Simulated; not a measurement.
# Dielectric function of AgBr

AgBr, cubic, space group Fm3̄m (No. 225), a = 5.740 Å. The response was computed with PBE, from independent transitions between the bands, on a mesh of 10 × 10 × 10 k-points, with Gaussian lines of 0.17 eV full width.

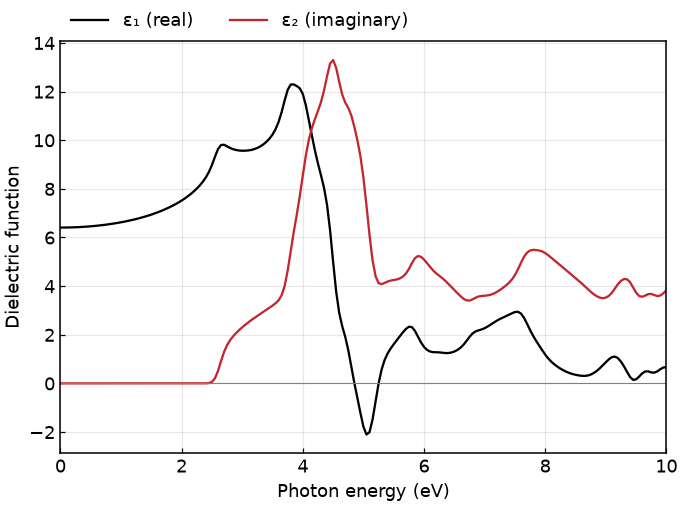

The curve of ε₁ starts from ε∞ = 6.41, which gives a refractive index of 2.53 for light well below the gap. ε₂ is largest at 4.5 eV, where it reaches 13.3, with further clear peaks at 5.9 and 7.8 eV. ε₁ dips below zero between 4.9 and 5.3 eV. The smallest vertical gap on the mesh is 2.61 eV.

Small bumps, above all near the onset, can be left over from the k-mesh. The attraction between electron and hole is left out; it would move strength to lower energies. Local fields are left out too. The smallest gap of all, 0.75 eV on the mesh, is indirect; the weak absorption that sets in there needs phonons and is missing here. PBE as a rule gives too small gaps, so direct absorption probably starts at a higher energy in the real crystal.

Run time: 5.8 s on 4 threads of Intel Xeon 6975P-C (Granite Rapids), shared host (SCF and optical response, PBE, AgBr, 2 atoms, k-mesh 7×7×7, cutoff 420 eV, dense mesh 10×10×10).
